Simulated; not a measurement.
Cs4Li2YLuCl12 (charge −1): single-point calculation (part 1 of 2)

Cs4Li2YLuCl12 (defect cell, 20 atoms in the cell, total charge −1), computed with DFT, PBE, plane waves, PAW, Ueff = 6 eV on Y d, spin-polarised.

The structure derives from a Materials Project entry. Figures and captions count atoms from 1; the log counts them from 0 in places.

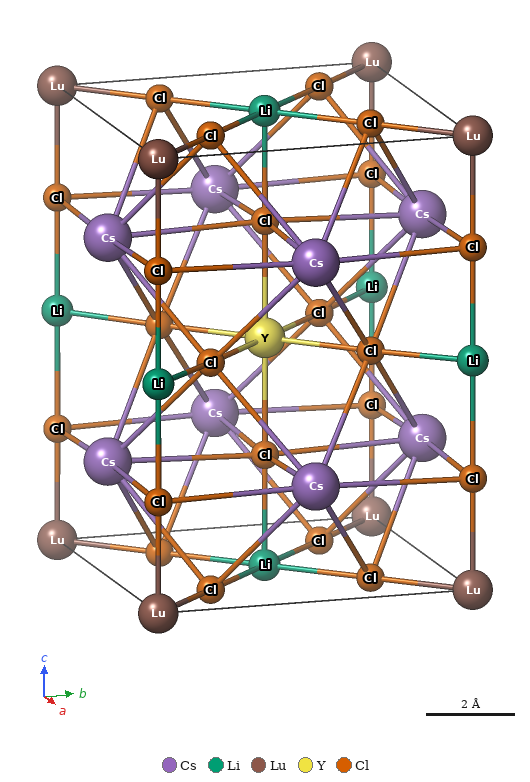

**Figure 1.** The input geometry (ball-and-stick view of the cell of the calculation, seen at an oblique angle).

The input:
```yaml
crystal:
  lattice:
    - [5.3108263801, 5.3108263801, 0.0]
    - [-5.3108263801, 5.3108263801, 0.0]
    - [0.0, 0.0, 10.6216527602]
  atoms:
    - { symbol: Cs, position: [0.499577008, 4.09702e-05, 0.7461396821] }
    - { symbol: Cs, position: [-0.0005277516, 0.500496839, 0.2531523204] }
    - { symbol: Cs, position: [0.4993373464, -2.09553e-05, 0.2530861443] }
    - { symbol: Cs, position: [-0.0003122997, 0.500450024, 0.7460644096] }
    - { symbol: Li, position: [0.9993133552, 0.0002187196, 0.504478753] }
    - { symbol: Li, position: [0.5003195615, 0.4982501799, -0.0004339649] }
    - { symbol: Lu, position: [-0.0007907949, 1.0000546556, -0.0003099599], spin: 0.143 }
    - { symbol: "Y", position: [0.4993384302, 0.5000162915, 0.499621306] }
    - { symbol: Cl, position: [0.7537796702, 0.2455716708, 0.4993511778] }
    - { symbol: Cl, position: [0.2451334819, 0.754344106, -0.0011744614], spin: 0.143 }
    - { symbol: Cl, position: [-0.0002400745, 0.000420136, 0.2445827389], spin: 0.143 }
    - { symbol: Cl, position: [0.4998667138, 0.5001260993, 0.7571918111] }
    - { symbol: Cl, position: [0.2448738232, 0.7545708844, 0.4997456111] }
    - { symbol: Cl, position: [0.7527681408, 0.2459461771, -0.0007164534], spin: 0.143 }
    - { symbol: Cl, position: [0.7537409164, 0.754549724, 0.4992202598] }
    - { symbol: Cl, position: [0.2448982016, 0.2464185882, -0.0013370808], spin: 0.143 }
    - { symbol: Cl, position: [0.2448781635, 0.2455651299, 0.4998933444] }
    - { symbol: Cl, position: [0.753265519, 0.7539536966, -0.0005348688], spin: 0.143 }
    - { symbol: Cl, position: [0.9985255348, 0.0001501419, 0.7534910514], spin: 0.143 }
    - { symbol: Cl, position: [0.4987594285, 0.4998753416, 0.2417769523] }
  host:
    lattice:
      - [0.0, 5.3108263801, 5.3108263801]
      - [5.3108263801, 0.0, 5.3108263801]
      - [5.3108263801, 5.3108263801, 0.0]
    atoms:
      - { symbol: Cs, position: [0.75, 0.75, 0.75] }
      - { symbol: Cs, position: [0.25, 0.25, 0.25] }
      - { symbol: Li, position: [0.5, 0.5, 0.5] }
      - { symbol: "Y", position: [0.0, 0.0, 0.0] }
      - { symbol: Cl, position: [0.7507340177, 0.2492659823, 0.2492659823] }
      - { symbol: Cl, position: [0.2492659823, 0.2492659823, 0.7507340177] }
      - { symbol: Cl, position: [0.2492659823, 0.7507340177, 0.7507340177] }
      - { symbol: Cl, position: [0.2492659823, 0.7507340177, 0.2492659823] }
      - { symbol: Cl, position: [0.7507340177, 0.2492659823, 0.7507340177] }
      - { symbol: Cl, position: [0.7507340177, 0.7507340177, 0.2492659823] }
total_charge: -1
basis:
  ecutwfc: 420
  xc_grid: 2
kpoints:
  mp_grid: { grid: [2, 2, 2], shift: [0.5, 0.5, 0.5] }
hamiltonian:
  xc: pbe
  hubbard: { sites: [{ species: "Y", l: d, u_eff: 6.0 }], double_counting: fll }
scf:
  occupations: { method: tetrahedron }
  lower_state_search: "off"
  mixing: { algorithm: broyden, beta: 0.2, ndim: 4 }
output:
  forces: true
  eigenvalues: true
magnetization:
  spin_polarized: true
```

Run on 8 threads of Intel Xeon (Sapphire Rapids), 64 GiB of memory available, shared host.

Launched with:
```bash
dft run input.yaml --threads 8 --pin off --max-ram 14336MiB --backend cpu --events-out ev --progress --plain --runs-dir out
```

Output:
```
Warning: output.forces, output.stress, relax.cell or npt_langevin: where a Kohn–Sham band that disperses or a degenerate level is filled in part under the method tetrahedron, the forces or the stress that this run publishes need not agree with its energy (scf.occupations.method in the input reference, under Limitations); prefer a smearing scheme for the forces or the stress
Cs: projections on atomic orbitals take those of the free atom [Kr 4d10] 5s2 5p6 6s1, of charge +0.00 (hamiltonian.pseudopotentials.projection_atoms); the dataset's partial waves leave at most 8.5e-6 of an orbital's norm unspanned inside its sphere
Li: projections on atomic orbitals take those of the free atom 1s2 2s1, of charge +0.00 (hamiltonian.pseudopotentials.projection_atoms); the dataset's partial waves leave at most 8.9e-11 of an orbital's norm unspanned inside its sphere
Lu: projections on atomic orbitals take those of the free atom [Kr 4d10] 4f14 5s2 5p6 5d1 6s2, of charge +0.00 (hamiltonian.pseudopotentials.projection_atoms); the dataset's partial waves leave at most 5.1e-5 of an orbital's norm unspanned inside its sphere
Y: projections on atomic orbitals take those of the free atom [Ar 3d10] 4s2 4p6 4d1 5s2, of charge +0.00 (hamiltonian.pseudopotentials.projection_atoms); the dataset's partial waves leave at most 3.7e-6 of an orbital's norm unspanned inside its sphere
Cl: projections on atomic orbitals take those of the free atom [Ne] 3s2 3p5, of charge +0.00 (hamiltonian.pseudopotentials.projection_atoms); the dataset's partial waves leave at most 2.1e-7 of an orbital's norm unspanned inside its sphere
band count auto-derived: 109 (N_el = 163.0; filled up to band 82; 103 by the electrons, moments and atoms)
Engine: dft, x86_64-unknown-linux-gnu
Pseudopotentials: kind: paw
Pseudopotential: Cs, paw, valence charge 9, recommended cutoff 420 eV (normal), Cs.paw
Pseudopotential: Li, paw, valence charge 3, recommended cutoff 420 eV (normal), Li.paw
Pseudopotential: Lu, paw, valence charge 25, recommended cutoff 420 eV (normal), Lu.paw
Pseudopotential: Y, paw, valence charge 11, recommended cutoff 420 eV (normal), Y.paw
Pseudopotential: Cl, paw, valence charge 7, recommended cutoff 420 eV (normal), Cl.paw
Functional definition: PBE
  parameter kappa = 0.804
  parameter beta = 0.06672455060314922
  exchange = pbe_x(kappa = kappa, mu = beta*pi^2/3)
  correlation = pbe_c(beta = beta)
Crystal: 20 atoms, lattice volume = 599.165 Å³
Basis set: ecut = 420 eV, 11835 PW (Γ), exchange–correlation on 108×108×144 points (8 copies of the dense FFT grid, shifted against one another)
Bands: 109, of which v1, the nominal top of the filled ones, is band 82 counted from 1 (81 counted from 0)
Symmetry: 1 space group operations
Space group: P1 (ITA 1), of the structure as read, at distance tolerance 8.4e-5 Å
Magnetic group: BNS 1.1 (UNI 1), of the structure as read, at distance tolerance 8.4e-5 Å
k-points: 4 of 8 (time reversal used)
Non-local potential: Cs, projectors of the file, l = 0: 3, l = 1: 2, l = 2: 2, l = 3: 2
Non-local potential: Li, projectors of the file, l = 0: 3, l = 1: 2, l = 2: 1
Non-local potential: Lu, projectors of the file, l = 0: 3, l = 1: 2, l = 2: 2, l = 3: 3
Non-local potential: Y, projectors of the file, l = 0: 3, l = 1: 2, l = 2: 2, l = 3: 1
Non-local potential: Cl, projectors of the file, l = 0: 2, l = 1: 2, l = 2: 2
PAW form: soft (Blöchl's): semilocal exchange-correlation on the pseudo side does not see the compensation charge
PAW one-centre angular grid: Cs, 194 points (default); XC on 64 Gauss nodes
PAW one-centre angular grid: Li, 110 points (default); XC on 64 Gauss nodes
PAW one-centre angular grid: Lu, 590 points (default); XC on 64 Gauss nodes
PAW one-centre angular grid: Y, 590 points (default); XC on 64 Gauss nodes
PAW one-centre angular grid: Cl, 110 points (default); XC on 64 Gauss nodes
Initial density: superposition of atomic densities (chi_scale 0.1, normalization cell, long waves kept (reshape's long-wave potential 0.12 eV rms))
Starting moments: Σ|m| = 1.001 μB on 7 of 20 sites
Initial wavefunctions: pseudopotential atomic-orbital guess
Functional: x = pbe(κ = 0.804, μ = 0.2195149727645171), c = pbe(β = 0.06672455060314922)
SCF iter   1: F=—  HF=-54670.373283 eV  |F-HF|=—  |Δ(HF+E_count)|=         —  Δρ=3.03e-2 (↑3.03e-2 ↓2.59e-2)  dr2=4.99e1  dr2_m=1.87e-1  M=1.000 μB ∫|m|=1.038 μB  β_m=0.20  ethr=3.10e-3  ⟨swp⟩=7.8  Hψ=4072  notcnv=0  defer=80
preconditioner: auto → Resta (q_TF=auto, 2.196 Å⁻¹)  ε∞=3.4  [insulator: Δε(μ)=0.003 eV  Ē_g=11.447 eV  n_scr=106 (ndim 4)  ℏωp=17.6 eV  f_vac=0.000  ε∞_Penn≈3.4]
spin=Collinear: Resta preconditioning applied to the charge; magnetization (m = ρ↑ − ρ↓) channel mixes plain (no charge-response kernel on spin).
SCF iter   2: F=—  HF=-54663.061813 eV  |F-HF|=—  |Δ(HF+E_count)|=    7.31e0  Δρ=1.86e-2 (↑1.86e-2 ↓1.54e-2)  dr2=1.69e1  dr2_m=1.20e-1  M=1.000 μB ∫|m|=1.031 μB  β_m=0.20  ethr=3.10e-3  ⟨swp⟩=3.2  Hψ=1758  notcnv=0  defer=168  κ⁻¹=1.0e0(r=1)
SCF iter   3: F=—  HF=-54658.979953 eV  |F-HF|=—  |Δ(HF+E_count)|=    4.08e0  Δρ=7.04e-3 (↑7.04e-3 ↓6.06e-3)  dr2=1.78e0  dr2_m=5.12e-2  M=1.000 μB ∫|m|=1.002 μB  β_m=0.20  ethr=3.10e-3  ⟨swp⟩=4.4  Hψ=1932  notcnv=0  defer=152  κ⁻¹=2.0e-2(r=2)
SCF iter   4: F=—  HF=-54658.697874 eV  |F-HF|=—  |Δ(HF+E_count)|=   2.82e-1  Δρ=6.83e-3 (↑6.83e-3 ↓5.06e-3)  dr2=1.29e0  dr2_m=5.22e-2  M=1.000 μB ∫|m|=1.009 μB  β_m=0.20  ethr=1.09e-3  ⟨swp⟩=2.0  Hψ=1199  notcnv=0  defer=152  κ⁻¹=9.1e-3(r=3)
SCF iter   5: F=—  HF=-54658.530916 eV  |F-HF|=—  |Δ(HF+E_count)|=   1.67e-1  Δρ=6.57e-3 (↑6.57e-3 ↓3.63e-3)  dr2=1.02e0  dr2_m=6.31e-2  M=1.000 μB ∫|m|=1.011 μB  β_m=0.20  ethr=7.89e-4  ⟨swp⟩=2.6  Hψ=961  notcnv=0  defer=152  κ⁻¹=3.4e-3(r=4)
SCF iter   6: F=—  HF=-54658.588017 eV  |F-HF|=—  |Δ(HF+E_count)|=   5.71e-2  Δρ=5.59e-3 (↑5.59e-3 ↓2.77e-3)  dr2=5.41e-1  dr2_m=5.45e-2  M=1.000 μB ∫|m|=1.028 μB  β_m=0.20  ethr=6.26e-4  ⟨swp⟩=4.0  Hψ=891  notcnv=0  defer=152  κ⁻¹=3.0e-3(r=4)
SCF iter   7: F=—  HF=-54658.823726 eV  |F-HF|=—  |Δ(HF+E_count)|=   2.36e-1  Δρ=6.71e-3 (↑6.71e-3 ↓2.98e-3)  dr2=2.11e0  dr2_m=4.52e-2  M=1.000 μB ∫|m|=1.060 μB  β_m=0.20  ethr=3.32e-4  ⟨swp⟩=3.0  Hψ=1724  notcnv=0  defer=188  κ⁻¹=5.3e-3(r=4)
SCF iter   8: F=—  HF=-54658.659090 eV  |F-HF|=—  |Δ(HF+E_count)|=   1.65e-1  Δρ=3.34e-3 (↑3.34e-3 ↓2.50e-3)  dr2=4.69e-1  dr2_m=1.74e-2  M=1.000 μB ∫|m|=1.047 μB  β_m=0.20  ethr=3.32e-4  ⟨swp⟩=3.0  Hψ=1048  notcnv=0  defer=188  κ⁻¹=1.3e-3(r=4)
SCF iter   9: F=—  HF=-54658.678036 eV  |F-HF|=—  |Δ(HF+E_count)|=   1.89e-2  Δρ=2.23e-3 (↑2.02e-3 ↓2.23e-3)  dr2=9.76e-2  dr2_m=1.62e-2  M=1.000 μB ∫|m|=1.055 μB  β_m=0.80  ethr=2.88e-4  ⟨swp⟩=1.4  Hψ=1011  notcnv=0  defer=188
Mixer restart at iter 9: flushing history
spin-set hold released at iteration 9 (site moments contracting): the magnetisation degrees of freedom join the quasi-Newton model from the next iteration; the mixer history was flushed
SCF iter  10: F=—  HF=-54658.856838 eV  |F-HF|=—  |Δ(HF+E_count)|=   1.79e-1  Δρ=6.03e-3 (↑6.03e-3 ↓1.15e-3)  dr2=6.43e-1  dr2_m=5.98e-2  M=1.000 μB ∫|m|=1.105 μB  β_m=0.80  ethr=5.99e-5  ⟨swp⟩=3.0  Hψ=1348  notcnv=0  defer=188  κ⁻¹=1.0e0(r=1)
SCF iter  11: F=—  HF=-54658.866105 eV  |F-HF|=—  |Δ(HF+E_count)|=   9.27e-3  Δρ=6.06e-3 (↑6.06e-3 ↓1.13e-3)  dr2=6.61e-1  dr2_m=5.95e-2  M=1.000 μB ∫|m|=1.105 μB  β_m=0.80  ethr=5.99e-5  ⟨swp⟩=1.0  Hψ=844  notcnv=0  defer=188  κ⁻¹=6.3e-6(r=2)
SCF iter  12: F=—  HF=-54659.016492 eV  |F-HF|=—  |Δ(HF+E_count)|=   1.50e-1  Δρ=5.55e-3 (↑5.55e-3 ↓1.03e-3)  dr2=6.07e-1  dr2_m=4.55e-2  M=1.000 μB ∫|m|=1.103 μB  β_m=0.80  ethr=5.99e-5  ⟨swp⟩=3.0  Hψ=1204  notcnv=0  defer=188  κ⁻¹=3.1e-6(r=3)
SCF iter  13: F=—  HF=-54659.399136 eV  |F-HF|=—  |Δ(HF+E_count)|=   3.83e-1  Δρ=3.65e-3 (↑3.65e-3 ↓1.08e-3)  dr2=2.48e-1  dr2_m=1.99e-2  M=1.000 μB ∫|m|=1.101 μB  β_m=0.80  ethr=5.99e-5  ⟨swp⟩=3.5  Hψ=1712  notcnv=0  defer=188  κ⁻¹=2.6e-6(r=4)
SCF iter  14: F=—  HF=-54659.811896 eV  |F-HF|=—  |Δ(HF+E_count)|=   4.13e-1  Δρ=2.11e-3 (↑2.11e-3 ↓1.16e-3)  dr2=1.45e-1  dr2_m=3.80e-3  M=1.000 μB ∫|m|=1.127 μB  β_m=0.80  ethr=5.99e-5  ⟨swp⟩=5.2  Hψ=1866  notcnv=0  defer=188  κ⁻¹=8.4e-6(r=4)
SCF iter  15: F=—  HF=-54659.780097 eV  |F-HF|=—  |Δ(HF+E_count)|=   3.18e-2  Δρ=7.36e-4 (↑7.36e-4 ↓4.57e-4)  dr2=1.27e-2  dr2_m=8.52e-4  M=1.000 μB ∫|m|=1.113 μB  β_m=0.80  ethr=5.99e-5  ⟨swp⟩=3.0  Hψ=1700  notcnv=0  defer=188  κ⁻¹=1.1e-4(r=4)
SCF iter  16: F=—  HF=-54659.790733 eV  |F-HF|=—  |Δ(HF+E_count)|=   1.06e-2  Δρ=4.16e-4 (↑4.16e-4 ↓3.01e-4)  dr2=3.46e-3  dr2_m=8.98e-5  M=1.000 μB ∫|m|=1.106 μB  β_m=0.80  ethr=7.77e-6  ⟨swp⟩=4.0  Hψ=1396  notcnv=0  defer=188  κ⁻¹=2.4e-4(r=4)
SCF iter  17: F=—  HF=-54659.791715 eV  |F-HF|=—  |Δ(HF+E_count)|=   9.82e-4  Δρ=1.81e-4 (↑1.63e-4 ↓1.81e-4)  dr2=8.82e-4  dr2_m=2.28e-5  M=1.000 μB ∫|m|=1.102 μB  β_m=0.80  ethr=2.12e-6  ⟨swp⟩=3.0  Hψ=1660  notcnv=0  defer=188  κ⁻¹=7.0e-5(r=4)
SCF iter  18: F=—  HF=-54659.791902 eV  |F-HF|=—  |Δ(HF+E_count)|=   1.87e-4  Δρ=7.68e-5 (↑7.68e-5 ↓6.38e-5)  dr2=1.16e-4  dr2_m=7.51e-6  M=1.000 μB ∫|m|=1.102 μB  β_m=0.80  ethr=5.41e-7  ⟨swp⟩=4.0  Hψ=1188  notcnv=0  defer=188  κ⁻¹=4.9e-4(r=4)
SCF iter  19: F=—  HF=-54659.792074 eV  |F-HF|=—  |Δ(HF+E_count)|=   1.71e-4  Δρ=5.02e-5 (↑4.76e-5 ↓5.02e-5)  dr2=5.78e-5  dr2_m=5.41e-7  M=1.000 μB ∫|m|=1.102 μB  β_m=0.80  ethr=7.13e-8  ⟨swp⟩=3.0  Hψ=1372  notcnv=0  defer=188  κ⁻¹=3.0e-4(r=4)
SCF iter  20: F=—  HF=-54659.791581 eV  |F-HF|=—  |Δ(HF+E_count)|=   4.93e-4  Δρ=2.56e-5 (↑2.56e-5 ↓2.51e-5)  dr2=9.94e-6  dr2_m=8.96e-7  M=1.000 μB ∫|m|=1.103 μB  β_m=0.80  ethr=3.55e-8  ⟨swp⟩=3.0  Hψ=1316  notcnv=0  defer=188  κ⁻¹=3.4e-3(r=4)
SCF iter  21: F=—  HF=-54659.791590 eV  |F-HF|=—  |Δ(HF+E_count)|=   9.13e-6  Δρ=1.56e-5 (↑1.56e-5 ↓1.43e-5)  dr2=4.29e-6  dr2_m=1.96e-7  M=1.000 μB ∫|m|=1.102 μB  β_m=0.80  ethr=6.10e-9  ⟨swp⟩=3.2  Hψ=1174  notcnv=0  defer=188  κ⁻¹=1.4e-3(r=4)
SCF iter  22: F=—  HF=-54659.791594 eV  |F-HF|=—  |Δ(HF+E_count)|=   4.09e-6  Δρ=7.10e-6 (↑7.04e-6 ↓7.10e-6)  dr2=8.63e-7  dr2_m=8.30e-8  M=1.000 μB ∫|m|=1.102 μB  β_m=0.80  ethr=2.63e-9  ⟨swp⟩=3.0  Hψ=1384  notcnv=0  defer=188  κ⁻¹=8.7e-4(r=4)
SCF iter  23: F=—  HF=-54659.791595 eV  |F-HF|=—  |Δ(HF+E_count)|=   8.09e-7  Δρ=2.76e-6 (↑2.76e-6 ↓2.55e-6)  dr2=1.91e-7  dr2_m=4.91e-9  M=1.000 μB ∫|m|=1.102 μB  β_m=0.80  ethr=5.29e-10  ⟨swp⟩=3.6  Hψ=1370  notcnv=0  defer=188  κ⁻¹=1.7e-3(r=4)
SCF iter  24: F=—  HF=-54659.791595 eV  |F-HF|=—  |Δ(HF+E_count)|=   1.75e-7  Δρ=2.22e-6 (↑2.22e-6 ↓2.05e-6)  dr2=1.34e-7  dr2_m=4.36e-10  M=1.000 μB ∫|m|=1.102 μB  β_m=0.80  ethr=6.13e-11  ⟨swp⟩=14.6  Hψ=5965  notcnv=0  κ⁻¹=2.1e-3(r=4)
iter 25 did not close the SCF: its close was put off for a magnetic moment that had not settled (scf_convergence_deferred on its scf_iter line)
SCF iter  25: F=-54659.791595 eV  HF=-54659.791595 eV  |F-HF|=1.29e-7  |Δ(HF+E_count)|=   1.92e-7  Δρ=1.66e-6 (↑1.66e-6 ↓1.33e-6)  dr2=6.88e-8  dr2_m=6.27e-10  M=1.000 μB ∫|m|=1.102 μB  β_m=0.80  ethr=6.13e-11  ⟨swp⟩=4.0  Hψ=2336  notcnv=0  κ⁻¹=6.1e-4(r=4)
iter 26 did not close the SCF: its close was put off for a magnetic moment that had not settled (scf_convergence_deferred on its scf_iter line)
SCF iter  26: F=-54659.791595 eV  HF=-54659.791595 eV  |F-HF|=7.45e-8  |Δ(HF+E_count)|=   1.83e-7  Δρ=1.32e-6 (↑1.32e-6 ↓8.82e-7)  dr2=3.14e-8  dr2_m=9.51e-10  M=1.000 μB ∫|m|=1.102 μB  β_m=0.80  ethr=4.22e-11  ⟨swp⟩=2.0  Hψ=2636  notcnv=0  κ⁻¹=2.9e-4(r=4)
SCF iter  27: F=-54659.791596 eV  HF=-54659.791596 eV  |F-HF|=6.89e-8  |Δ(HF+E_count)|=   1.19e-7  Δρ=1.19e-6 (↑1.19e-6 ↓8.41e-7)  dr2=2.03e-8  dr2_m=3.01e-10  M=1.000 μB ∫|m|=1.102 μB  ethr=1.93e-11  ⟨swp⟩=2.0  Hψ=2772  notcnv=0
SCF 1 converged in 27 iterations: F = -54659.791596 eV  dr2 = 2.03e-8
  greatest PAW one-centre occupation: 1.000 electrons in one spin orbital (limit 2), on the Li atom at site 5 (counted from 0), in its partial waves of l = 0
```

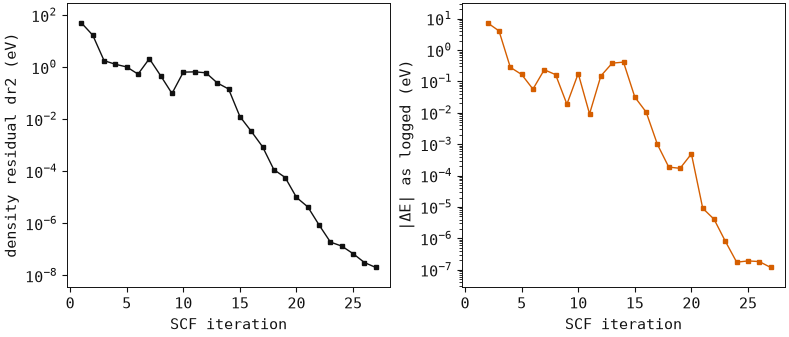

**Figure 2.** Convergence of the self-consistent field: density residual dr2 and size of the energy change against the SCF iteration. The residual falls unevenly and jumps up by a factor of two or more 2 times on the way down.

The run behind this (20 atoms in its input) took 16 s (wall time) on 8 threads of Intel Xeon Platinum 8488C (Sapphire Rapids). The machine was shared, and the program was a development build.
